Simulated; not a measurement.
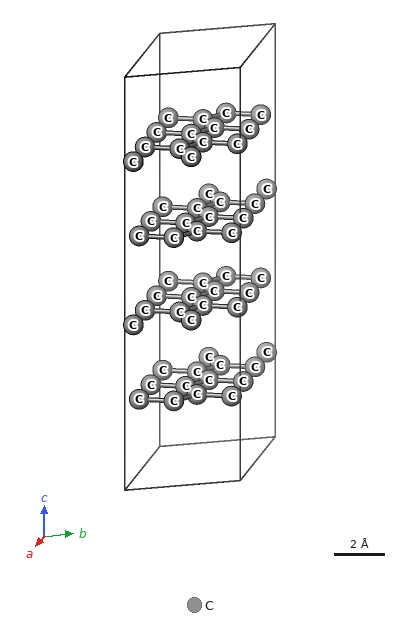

Figure 1. The starting structure (ball-and-stick view of the 3 × 2 repeat of the cell, with the vacuum cut short, seen slightly off an axis). An atom can appear more than once, as a periodic image.

## Run report: C, geometry relaxation

The run: geometry relaxation of C (slab, 8 atoms in the cell). Method and program: DFT PBE+D3(BJ), scalar-relativistic, plane waves, PAW, no spin polarisation.

The structure derives from a Materials Project entry. The input holds or restrains some coordinates. Forces given for the steps count only the free coordinates. It belongs to a series of runs on one base structure; here: clean slab, lower half held.

**The input**
```yaml
crystal:
  lattice:
    - [2.4655379958, 0.0, 0.0]
    - [-1.2327689979, 2.1341461202, 0.0]
    - [0.0, 0.0, 27.1984345144]
  atoms:
    - { symbol: C, position: [0.5833101793, 0.1666203587, 0.3125179869] }
    - { symbol: C, position: [0.9166898207, 0.8333796413, 0.3125179869] }
    - { symbol: C, position: [0.0833101793, 0.1666203587, 0.437504984] }
    - { symbol: C, position: [0.4166898207, 0.8333796413, 0.437504984] }
    - { symbol: C, position: [0.5833101793, 0.1666203587, 0.562495016] }
    - { symbol: C, position: [0.9166898207, 0.8333796413, 0.562495016] }
    - { symbol: C, position: [0.0833101793, 0.1666203587, 0.6874820131] }
    - { symbol: C, position: [0.4166898207, 0.8333796413, 0.6874820131] }
basis:
  ecutwfc: 420
kpoints:
  mp_grid: { grid: [12, 12, 1] }
hamiltonian:
  xc: pbe
  dispersion: d3bj
scf:
  occupations: { method: gaussian, width: 0.1 }
output:
  forces: true
  eigenvalues: true
  write_density: true
  write_potential: true
  elf: true
  volumetric_format: npy
relax:
  adjacent_minimum: "off"
  f_tol: 0.03
  max_steps: 70
  constraints: [{ sites: [0, 1, 2, 3] }]
efield:
  axis: 3
  dipole_correction: true
  ramp_width: 0.04
```

Hardware: 2 threads of Intel Xeon (Granite Rapids), 192 GiB of memory available, shared host.

Run as:
```bash
dft run input.yaml --threads 2 --pin off --max-ram 5120MiB --backend cpu --events-out ev --progress --plain --runs-dir out
```

**Output**
```
Engine: dft, x86_64-unknown-linux-gnu
Pseudopotentials: kind: paw
Pseudopotential: C, paw, valence charge 4, recommended cutoff 420 eV (normal), C.paw
Functional definition: PBE
  parameter kappa = 0.804
  parameter beta = 0.06672455060314922
  exchange = pbe_x(kappa = kappa, mu = beta*pi^2/3)
  correlation = pbe_c(beta = beta)
Crystal: 8 atoms, lattice volume = 143.113 Å³
Basis set: ecut = 420 eV, 2689 PW (Γ), exchange–correlation on 36×36×384 points (8 copies of the dense FFT grid, shifted against one another)
Bands: 24, of which v1, the nominal top of the filled ones, is band 16 counted from 1 (15 counted from 0)
Symmetry: 4 space group operations
k-points: 43 of 144
Non-local potential: C, projectors of the file, l = 0: 2, l = 1: 2, l = 2: 1
PAW form: soft (Blöchl's): semilocal exchange-correlation on the pseudo side does not see the compensation charge
PAW one-centre angular grid: C, 110 points (default); XC on 64 Gauss nodes
Initial density: superposition of atomic densities (neutral atoms: chi_scale 0, normalization atom), corrected by the library's trained network
Initial wavefunctions: pseudopotential atomic-orbital guess
Functional: x = pbe(κ = 0.804, μ = 0.2195149727645171), c = pbe(β = 0.06672455060314922)
SCF iter   1: F=—  HF=-2008.540948 eV  |F-HF|=—  |Δ(HF+E_count)|=         —  Δρ=2.12e-3  dr2=6.36e-3  ethr=1.77e-3  p=0.000 e·Å  D=1.98e-13 V/Å  ΔV_dip=-0.00 eV  dr2_dipole=2.40e-10  V_vac-E_F(+/−)=4.48/4.48 eV  ⟨swp⟩=7.9  Hψ=5707  notcnv=0
efield: sawtooth ramp at fractional position 0.9800 (placed from the atoms, in the widest stretch of the axis that holds none; the zero of the levels goes with the place), width 0.0400; the density the first Hamiltonian is built on has a dipole p = 0.000 e·Å; the dipole correction subtracts the counter field D = 1.98e-13 V/Å, which shifts the + side's vacuum level by -0.00 eV against the − side's; the planar-averaged density in the ramp window peaks in size at 1.6e-5 e/Å³
preconditioner: auto → LDOS  [insulator: Δε(μ)=0.129 eV  Ē_g=15.215 eV  σ=0.100 eV  W_gap=0.64  n_scr=18 (ndim 8)  ℏωp=17.6 eV  f_vac=0.498  D(μ)=0.24/eV (n_scr^D=4)  ε∞_Penn≈2.3  β→1.0]
SCF iter   2: F=—  HF=-2008.543227 eV  |F-HF|=—  |Δ(HF+E_count)|=   2.28e-3  Δρ=7.86e-4  dr2=2.70e-3  ethr=1.99e-5  p=-0.000 e·Å  D=-2.33e-6 V/Å  ΔV_dip=0.00 eV  dr2_dipole=6.19e-9  V_vac-E_F(+/−)=4.20/4.20 eV  ⟨swp⟩=2.4  Hψ=2205  notcnv=0  defer=93
SCF iter   3: F=—  HF=-2008.542589 eV  |F-HF|=—  |Δ(HF+E_count)|=   6.38e-4  Δρ=3.70e-4  dr2=8.46e-4  ethr=8.44e-6  p=-0.000 e·Å  D=-6.63e-6 V/Å  ΔV_dip=0.00 eV  dr2_dipole=4.70e-9  V_vac-E_F(+/−)=4.30/4.30 eV  ⟨swp⟩=2.5  Hψ=1765  notcnv=0  defer=88
SCF iter   4: F=—  HF=-2008.542392 eV  |F-HF|=—  |Δ(HF+E_count)|=   1.97e-4  Δρ=9.81e-5  dr2=3.32e-5  ethr=2.64e-6  p=-0.000 e·Å  D=-1.08e-6 V/Å  ΔV_dip=0.00 eV  dr2_dipole=4.91e-10  V_vac-E_F(+/−)=4.28/4.28 eV  ⟨swp⟩=2.2  Hψ=1207  notcnv=0  defer=88
iter 5 did not close the SCF: its close was put off for the readings that it lacked (scf_convergence_deferred on its scf_iter line)
SCF iter   5: F=-2008.542401 eV  HF=-2008.542402 eV  |F-HF|=1.24e-6  |Δ(HF+E_count)|=   1.03e-5  Δρ=1.43e-5  dr2=1.76e-6  ethr=1.04e-7  p=-0.000 e·Å  D=-1.04e-6 V/Å  ΔV_dip=0.00 eV  dr2_dipole=4.22e-12  V_vac-E_F(+/−)=4.28/4.28 eV  ⟨swp⟩=2.1  Hψ=1411  notcnv=0  defer=91
SCF iter   6: F=-2008.542402 eV  HF=-2008.542402 eV  |F-HF|=7.18e-8  |Δ(HF+E_count)|=   1.96e-8  Δρ=4.38e-6  dr2=2.96e-8  ethr=5.50e-9  p=0.000 e·Å  D=5.39e-8 V/Å  ΔV_dip=-0.00 eV  dr2_dipole=1.50e-12  V_vac-E_F(+/−)=4.28/4.28 eV  ⟨swp⟩=17.6  Hψ=9534  notcnv=0
SCF 1 converged in 6 iterations: F = -2008.542402 eV  dr2 = 2.96e-8
  greatest PAW one-centre occupation: 0.673 electrons in one spin orbital (limit 2), on the C atom at site 3 (counted from 0), in its partial waves of l = 0
relax step   1: F+E_penalty+E_count = -2008.54240235 eV  Δ(F+E_penalty+E_count) = +0.000e0 eV  max|allowed force component| = 1.624e-3 eV/Å  Δτ_max = 0.0000 Å  (6 SCF iters, dr2 threshold 2.25e-5 eV, accepted)
Initial density: handed on by an earlier stage of this run
Initial wavefunctions: those handed on with the density
iter 1 solved again at ethr=9.03e-11 eV; its pass at ethr=3.10e-3 eV (dr2=2.89e-8 eV) is discarded
SCF iter   1: F=—  HF=-2008.542359 eV  |F-HF|=—  |Δ(HF+E_count)|=         —  Δρ=4.47e-6  dr2=2.93e-8  ethr=9.03e-11  p=0.000 e·Å  D=5.39e-8 V/Å  ΔV_dip=-0.00 eV  dr2_dipole=1.50e-12  V_vac-E_F(+/−)=4.28/4.28 eV  ⟨swp⟩=1.0  Hψ=3096  notcnv=0
efield: sawtooth ramp at fractional position 0.9800 (handed on by an earlier solve), width 0.0400; the density the first Hamiltonian is built on has a dipole p = 0.000 e·Å; the dipole correction subtracts the counter field D = 5.39e-8 V/Å, which shifts the + side's vacuum level by -0.00 eV against the − side's; the planar-averaged density in the ramp window peaks in size at 8.3e-8 e/Å³
preconditioner: auto → LDOS  [insulator: Δε(μ)=0.129 eV  Ē_g=15.191 eV  σ=0.100 eV  W_gap=0.64  n_scr=18 (ndim 8)  ℏωp=17.6 eV  f_vac=0.497  D(μ)=0.24/eV (n_scr^D=4)  ε∞_Penn≈2.3  β→1.0]
iter 2 did not close the SCF: its close was put off until two iterations running show no level that it waits for move by more than its bar (scf_convergence_deferred on its scf_iter line)
SCF iter   2: F=-2008.542402 eV  HF=-2008.542402 eV  |F-HF|=8.62e-9  |Δ(HF+E_count)|=   4.38e-5  Δρ=1.72e-6  dr2=1.59e-8  ethr=9.03e-11  p=-0.000 e·Å  D=-7.10e-8 V/Å  ΔV_dip=0.00 eV  dr2_dipole=2.28e-12  V_vac-E_F(+/−)=4.28/4.28 eV  ⟨swp⟩=13.2  Hψ=7661  notcnv=0
iter 3 did not close the SCF: its close was put off until two iterations running show no level that it waits for move by more than its bar (scf_convergence_deferred on its scf_iter line)
SCF iter   3: F=-2008.542402 eV  HF=-2008.542402 eV  |F-HF|=2.40e-9  |Δ(HF+E_count)|=   2.93e-9  Δρ=5.66e-7  dr2=3.35e-9  ethr=4.97e-11  p=0.000 e·Å  D=6.44e-8 V/Å  ΔV_dip=-0.00 eV  dr2_dipole=3.79e-13  V_vac-E_F(+/−)=4.28/4.28 eV  ⟨swp⟩=7.2  Hψ=6303  notcnv=0
SCF iter   4: F=-2008.542402 eV  HF=-2008.542402 eV  |F-HF|=1.35e-10  |Δ(HF+E_count)|=  6.09e-11  Δρ=1.49e-7  dr2=4.47e-11  ethr=1.05e-11  p=-0.000 e·Å  D=-6.00e-9 V/Å  ΔV_dip=0.00 eV  dr2_dipole=4.33e-15  V_vac-E_F(+/−)=4.28/4.28 eV  ⟨swp⟩=6.4  Hψ=5582  notcnv=0
SCF 2 converged in 4 iterations: F = -2008.542402 eV  dr2 = 4.47e-11
relax step   2: F+E_penalty+E_count = -2008.54240236 eV  Δ(F+E_penalty+E_count) = -9.953e-9 eV  max|allowed force component| = 1.669e-3 eV/Å  Δτ_max = 0.0000 Å  (4 SCF iters, accepted)
```

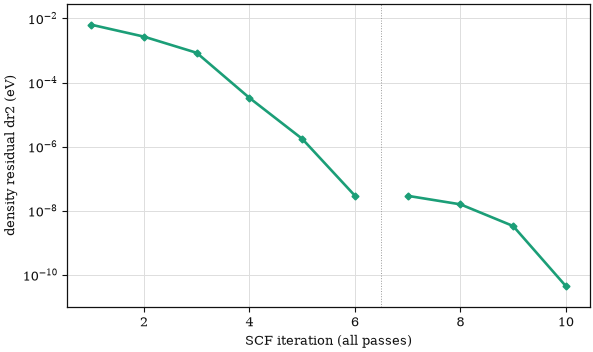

Figure 2. Convergence of the self-consistent field: density residual dr2 against the SCF iteration. The dotted lines part the SCF passes of the relaxation: geometry steps, rejected trials and re-solves on a re-selected basis. The passes take 6 and 4 iterations.

```
WARN: The output density's exchange-correlation potential varies sharply where the density is thin. Do not read a vacuum level from v_tot or v_xc, or from such a field of the output density. On a cell that repeats whose density bears no net charge and no dipole along the vacuum's axis use v_es (v_loc + v_h of the components); under efield.dipole_correction with no amplitude use v_es + v_field, which holds any external_charges[].barrier, or the levels of the report's work_function block, which leave it out; under a non-zero efield.amplitude the vacuum is tilted and has no level; on a cell that repeats and bears such a dipole with no correction it is tilted too, and efield.dipole_correction with no amplitude gives each side of its ramp a level where efield: is served; in a cell that repeats whose density bears a net charge (total_charge, or a fill off its count) it is curved and has none; of a slab under crystal.periodic whose density bears no net charge use v_es, which has a level on each side, short of where the two are joined; of another it falls or rises all the way out and has none; of a slab beside external_charges read slab_vacuum_level instead, which it has where they leave it neutral. The grid or the basis barely resolves most such structure, and the values can differ between equally converged runs; as a rule a tighter scf.convergence.dr2_threshold does not remove it. Where the density itself ripples (under the LDA too) a higher basis.ecutwfc lessens it. The files hold the spikes' plane waves up to the density's cutoff. Files: v_tot_of_output_density and the like, and their columns of v_z.tsv (output.write_potential); v_xc_of_output_density and the like, and their columns of v_comp_z.tsv (output.write_potential_components). Measured: with its Gaussian average of σ = 0.25 Å subtracted twice, the exchange-correlation potential is over 0.1 eV at 4 of the grid points where the equally averaged density (valence and model cores) is under 1e-3 e/Å³, and 0.105 eV at the most among them, at an averaged density of 4.4e-8 e/Å³. See output.write_potential in the manual, Limitations
SCF converged after 4 iterations
Free energy (F): -2008.542402 eV
Harris-Foulkes:  -2008.542402 eV  (|F-HF|=1.35e-10)
Internal energy: -2008.541224 eV  (E = F + TS)
E sigma→0 (E₀):  -2008.541813 eV
Entropy (-TS):   -0.001178 eV (-0.147 meV/atom)
Fermi energy:    1.284648 eV
Dipole field:    D = -0.000000 V/Å  (p = -0.000000 e·Å, saw-weighted, corrected)
Work function:   Φ+ = 4.2764 eV   Φ− = 4.2764 eV
Levels:          The Fermi level and band energies are counted from a zero that moves with the ramp; work functions are not
--- Per-component energies (eV) ---
  E_band       = -251.185520
  E_kinetic    = 727.372671
  E_local      = -22276.810351  (includes V_loc(G=0)·N_el)
  E_nonlocal   = 218.432073
  E_hartree    = 10804.875098
  E_xc         = -384.042269
  E_vxc        = -475.490419  (∫ρ·V_xc dr)
  E_paw        = -794.761157  (= ΣΔE_a)
  E_vpaw       = -54.439327  (= ΣTr[D̂ρ^β])
  E_aug_tail   = 0.000062  (compensation charges beyond the density's cutoff)
  E_efield     = 0.000000  (sawtooth field / dipole correction)
  E_vefield    = 0.000000  (∫n·V_field dr)
  E_ewald      = 9697.480338
  E_disp       = -1.087689  (pairwise vdW)
  E_smearing   = -0.001178  (= −TS)
  E_closure    = 0.000000  (closes the sum)
  Σ components = -2008.542402   (vs F -2008.542402, Δ=0.00e0)
--- Forces (eV/Å), atoms counted from 1 ---
  atom   1  C     -0.00000000     0.00106653     0.00148236
  atom   2  C      0.00000000    -0.00106653     0.00148236
  atom   3  C     -0.00000000     0.00111407    -0.00166905
  atom   4  C      0.00000000    -0.00111407    -0.00166905
  atom   5  C     -0.00000000     0.00111395     0.00166897
  atom   6  C      0.00000000    -0.00111395     0.00166897
  atom   7  C     -0.00000000     0.00106663    -0.00148254
  atom   8  C      0.00000000    -0.00106663    -0.00148254
  max |Σ_I F_I| component: 5.23e-7 eV/Å
--- Band table (eV; the first three rows and the last of 43) ---
  k-point 0: bands = ["-18.3370", "-18.2732", "-18.1893", "-18.1176", "-7.0322", "-6.6164", "-6.0558", "-5.5528", "-1.7531", "-1.7492", "-1.7396", "-1.7393", "-1.7373", "-1.7311", "-1.7258", "-1.7252", "4.8037", "4.9087", "5.7683", "6.3915", "6.6719", "8.0933", "8.1534", "9.6045"]
  k-point 1: bands = ["-18.1718", "-18.1087", "-18.0256", "-17.9546", "-6.8322", "-6.4186", "-5.8614", "-5.3618", "-2.3952", "-2.3926", "-2.3828", "-2.3732", "-2.0939", "-2.0892", "-2.0767", "-2.0640", "5.0245", "5.1307", "5.9903", "6.5992", "6.8927", "8.2899", "8.3697", "9.6896"]
  k-point 2: bands = ["-17.6779", "-17.6168", "-17.5362", "-17.4672", "-6.2365", "-5.8301", "-5.2837", "-4.7948", "-4.0459", "-4.0365", "-4.0192", "-4.0026", "-2.8912", "-2.8854", "-2.8718", "-2.8580", "5.6860", "5.7959", "6.6549", "7.2232", "7.5537", "8.8656", "9.0077", "9.5769"]
  k-point 42: bands = ["-14.0246", "-13.9792", "-13.9185", "-13.8659", "-9.2874", "-9.2574", "-9.2152", "-9.1774", "-7.7032", "-7.6827", "-7.6524", "-7.6244", "-1.9619", "-1.6535", "-1.2531", "-0.9114", "3.6798", "3.9395", "4.2778", "4.5670", "10.6404", "10.7108", "11.2243", "11.9047"]
--- Relaxed structure (2 steps of the walk, 2 accepted, 0 SCFs on fresh bases) ---
  F+E_penalty+E_count = -2008.54240236 eV   max|allowed force component| = 1.669e-3 eV/Å
  atoms:
    - { symbol: C, position: [0.58331017935, 0.16662035870000003, 0.31251798690000004] }
    - { symbol: C, position: [0.91668982065, 0.8333796413000002, 0.31251798690000004] }
    - { symbol: C, position: [0.08331017935000001, 0.16662035870000003, 0.43750498400000004] }
    - { symbol: C, position: [0.4166898206500001, 0.8333796413000002, 0.43750498400000004] }
    - { symbol: C, position: [0.58331017935, 0.16662035870000003, 0.5624950160000001] }
    - { symbol: C, position: [0.91668982065, 0.8333796413000002, 0.5624950160000001] }
    - { symbol: C, position: [0.08331017935000001, 0.16662035870000003, 0.6874820131000001] }
    - { symbol: C, position: [0.4166898206500001, 0.8333796413000002, 0.6874820131000001] }
```

**Trajectory as extended XYZ (Å, eV, eV/Å), 2 frames, from step=1 to step=2**
```
8
Lattice="2.4655 0.0000 0.0000 -1.2328 2.1341 0.0000 0.0000 0.0000 27.1984" Properties=species:S:1:pos:R:3:forces:R:3 step=1 energy=-2008.54240
C     1.2328    0.3556    8.5000    0.0000   0.0011   0.0015
C     1.2328    1.7786    8.5000    0.0000  -0.0011   0.0015
C     0.0000    0.3556   11.8995    0.0000   0.0011  -0.0016
C     0.0000    1.7786   11.8995    0.0000  -0.0011  -0.0016
C     1.2328    0.3556   15.2990    0.0000   0.0011   0.0016
C     1.2328    1.7786   15.2990    0.0000  -0.0011   0.0016
C     0.0000    0.3556   18.6984    0.0000   0.0011  -0.0015
C     0.0000    1.7786   18.6984    0.0000  -0.0011  -0.0015
8
Lattice="2.4655 0.0000 0.0000 -1.2328 2.1341 0.0000 0.0000 0.0000 27.1984" Properties=species:S:1:pos:R:3:forces:R:3 step=2 energy=-2008.54240
C     1.2328    0.3556    8.5000    0.0000   0.0011   0.0015
C     1.2328    1.7786    8.5000    0.0000  -0.0011   0.0015
C     0.0000    0.3556   11.8995    0.0000   0.0011  -0.0017
C     0.0000    1.7786   11.8995    0.0000  -0.0011  -0.0017
C     1.2328    0.3556   15.2990    0.0000   0.0011   0.0017
C     1.2328    1.7786   15.2990    0.0000  -0.0011   0.0017
C     0.0000    0.3556   18.6984    0.0000   0.0011  -0.0015
C     0.0000    1.7786   18.6984    0.0000  -0.0011  -0.0015
```

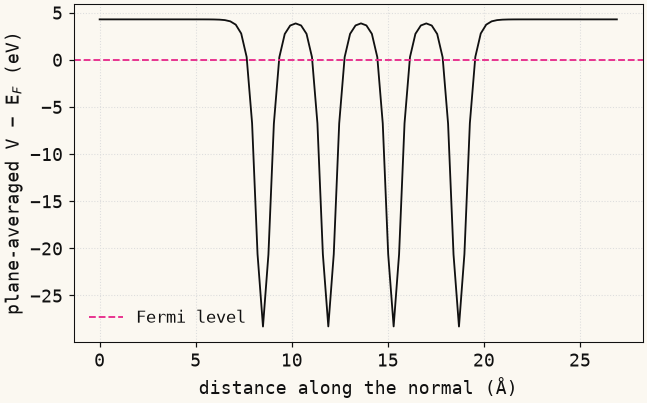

Figure 3. Plane average of the electrostatic potential energy of an electron across the cell, from the Fermi level. The vacuum level lies 4.28 eV above the Fermi level.

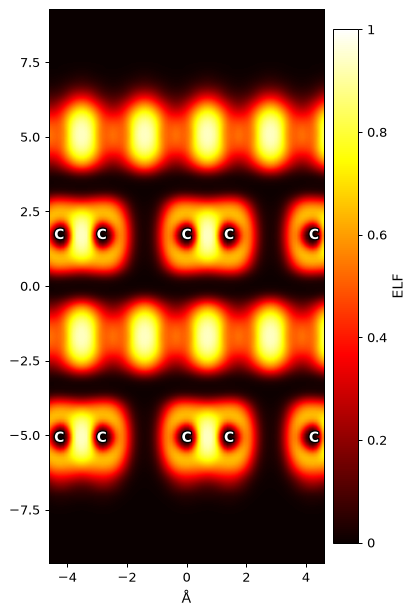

Figure 4. ELF on the (110) plane of the calculation cell, a cut from vacuum to vacuum. Atoms in the plane: C. The fields are those of the smooth PAW valence density.

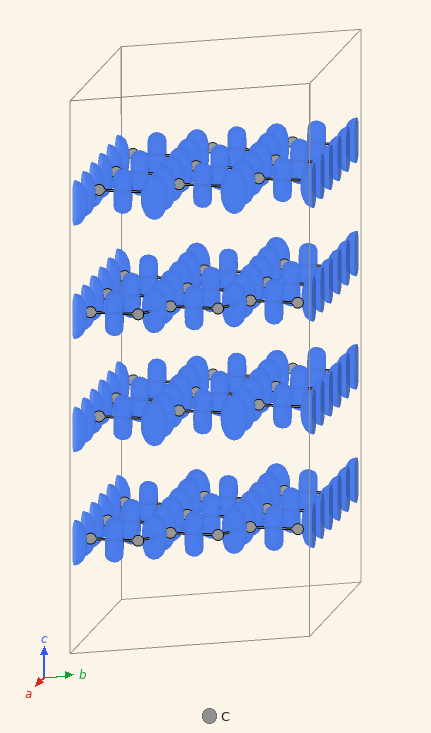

Figure 5. Isosurface of the ELF at 0.8 (blue), seen slightly off an axis. Only the valence region is drawn (cores and ρ < 0.01 e/Å³ removed). Sticks mark near contacts. The ELF exceeds this value in twelve regions between bonded C–C atoms (shared pairs), counted in one cell of 8 atoms.

**Key numbers**

```csv
quantity,value
outcome,converged under the restraints of the input
electrons treated,32
free energy,−2008.5424 eV
"work function, top face",4.28 eV
"work function, bottom face",4.28 eV
Fermi energy,1.285 eV
gap on the k-point mesh,0.13 eV
final volume,143.11 Å³
work function (upper face),4.28 eV
"largest force (length of the vector) at the end, held atoms and coordinates included",0.002 eV/Å
wall time,8 s (CPU time 16 s)
peak memory,0.47 GiB
```

**Remarks**

The program warns: the exchange-correlation potential is rough where the density is thin.
